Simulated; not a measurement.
# Si: how the functional changes the phonons

Si, cubic, space group Fd3̄m (No. 227). Each set was computed in Quantum ESPRESSO at the lattice constants that its functional gives at zero pressure. Both runs share their settings: phonons from the forces in 3 × 3 × 3 supercells with displaced atoms (a plane-wave cutoff of 544 eV and 9 × 9 × 9 k-points for the unit cell).

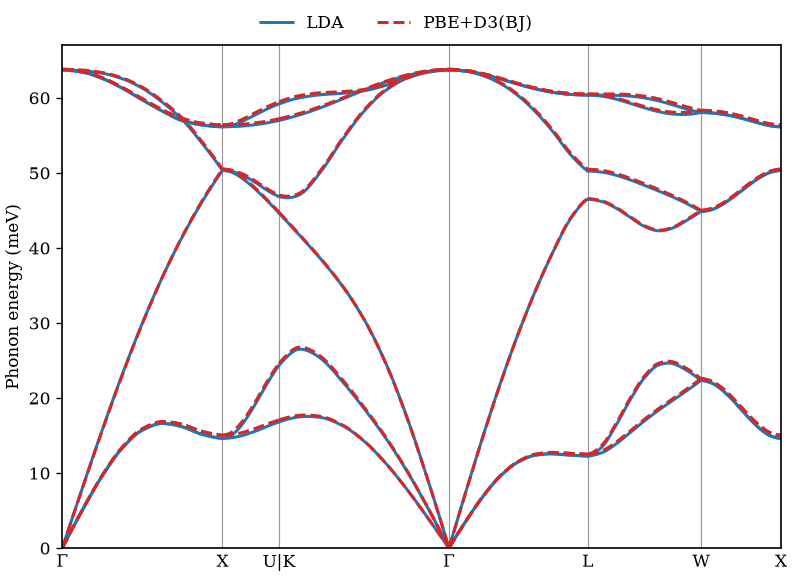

| functional | lattice constants | highest frequency on the path |
| --- | --- | --- |
| LDA | a = 5.400 Å | 63.7 meV |
| PBE+D3(BJ) | a = 5.419 Å | 63.8 meV |

The highest frequencies agree to within 0.1 %.

The crystal structure behind this run, an ordinary form of Si, was measured under non-ambient conditions.

Wall times in the study that this comes from, which may hold more runs than are used here (Quantum ESPRESSO's pw.x, Si, cutoff 40 Ry), on shared hosts:

| run | level | atoms | k-mesh | supercell | hardware | wall time |
| --- | --- | --- | --- | --- | --- | --- |
| SCF | LDA | 2 | 6×6×6 | – | 8 MPI ranks of Arm Neoverse V2 | 1.1 s |
| cell relaxation | LDA | 2 | 10×10×10 | – | 8 MPI ranks of Arm Neoverse V2 | 4.2 s |
| SCF | LDA | 2 | 12×12×12 | – | 8 MPI ranks of Arm Neoverse V2 | 1.9 s |
| SCF | LDA | 54 in the unit cell | 3×3×3 | 3×3×3 | 8 MPI ranks of Arm Neoverse V2 | 12 min |
| SCF | PBE+D3(BJ) | 2 | 6×6×6 | – | 8 MPI ranks of Intel Xeon Platinum 8488C (Sapphire Rapids) | 2 s |
| cell relaxation | PBE+D3(BJ) | 2 | 10×10×10 | – | 8 MPI ranks of Intel Xeon Platinum 8488C (Sapphire Rapids) | 5.1 s |
| SCF | PBE+D3(BJ) | 2 | 12×12×12 | – | 8 MPI ranks of Intel Xeon Platinum 8488C (Sapphire Rapids) | 2.8 s |
| SCF | PBE+D3(BJ) | 54 in the unit cell | 3×3×3 | 3×3×3 | 8 MPI ranks of Intel Xeon Platinum 8488C (Sapphire Rapids) | 8.2 min |

[This study's Quantum ESPRESSO runs used version 7.5.]
